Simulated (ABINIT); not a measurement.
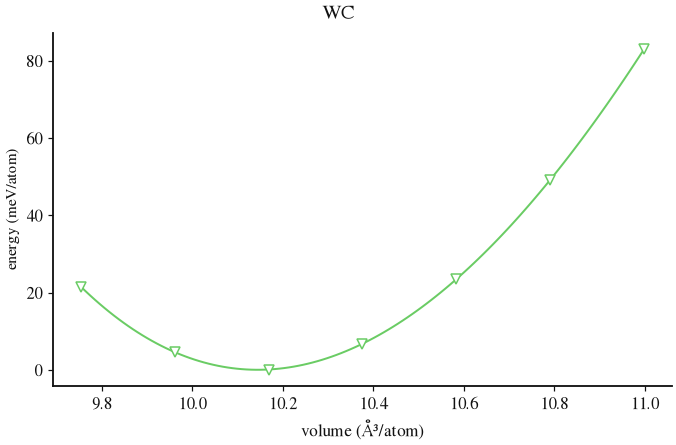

Plotted: energy against volume for WC, space group P-6m2 (No. 187).

Cell as given: a = 2.906 Å, b = 2.907 Å, c = 2.837 Å, α = 90.00°, β = 90.00°, γ = 120.00°; 2 atoms.

Computed with ABINIT 10.8.3: plane-wave DFT, no spin polarisation; energies at scaled volumes of the given cell, shape and fractions fixed, counted from the fit's minimum, third-order Birch-Murnaghan fit. Level: LDA-PZ.

k mesh 10×10×9; occupations Fermi–Dirac; smearing width 0.05 eV; potentials JTH PAW LDA v2.0; wave cutoff 544.2 eV; program settings ecut fine grid 1088.46 eV.

### How stiff is the solid, and where is its volume at rest?

A third-order Birch–Murnaghan fit gives V0 = 10.14 Å³/atom, B0 = 426 GPa and B′ = 4.3.

Caveats: pressures at fixed basis lie under the slope of the energies; shape and atomic fractions are frozen while scaling, which makes layered, chain and framework solids too stiff.

Run time: the LDA-PZ equation of state behind this (2 atoms in its input) took 74 s of wall time on one thread of Arm Neoverse V2. Command: `abinit run.abi > log 2>&1`. The host was shared, so the time is rough.
